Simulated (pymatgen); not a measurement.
# Which form of NaH₃Se₂O₆?

NaH₃Se₂O₆ is shown here in two structures: monoclinic P2₁/c with a = 4.690 Å, b = 5.959 Å, c = 11.224 Å and β = 110.8°, and monoclinic Pc with a = 5.840 Å, b = 4.887 Å, c = 11.892 Å and β = 118.0°; both cells were computed by DFT. Both X-ray powder patterns were calculated from the crystal structure from 2° to 40° for Co Kα radiation (1.7903 Å) (kinematic theory, neutral, spherical atoms, B factors of 0.9 to 1.5 Å²). Lines under 1 % of the strongest are left out.

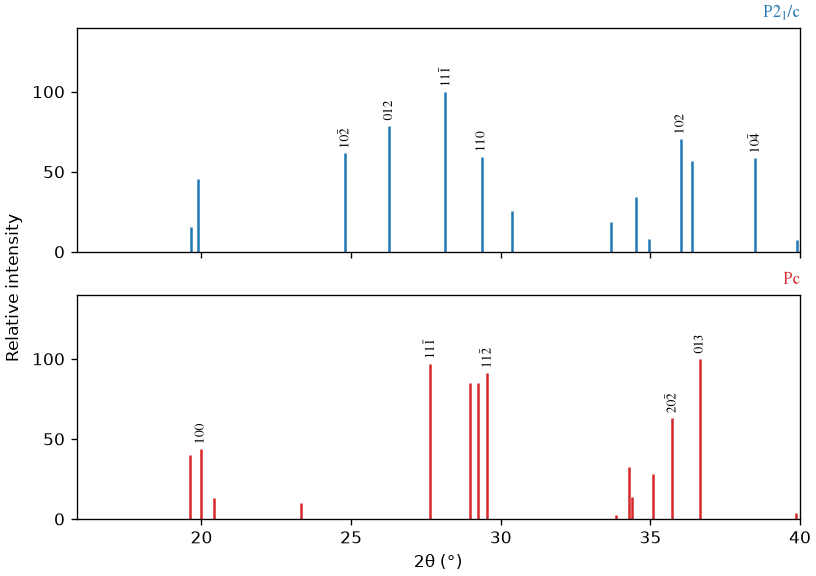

A line at 26.28° (79 %) points to P2₁/c: Pc has none within 0.6° of it. The P2₁/c form takes 12.2 Å³ an atom, the Pc form 12.5 Å³. The simulation doesn't tell which of the two is stable.

Wall times of the underlying runs (pymatgen, X-ray powder pattern, NaH3Se2O6): 2 runs, 1.4 s each, on 1 thread of Arm Neoverse V1, shared host.
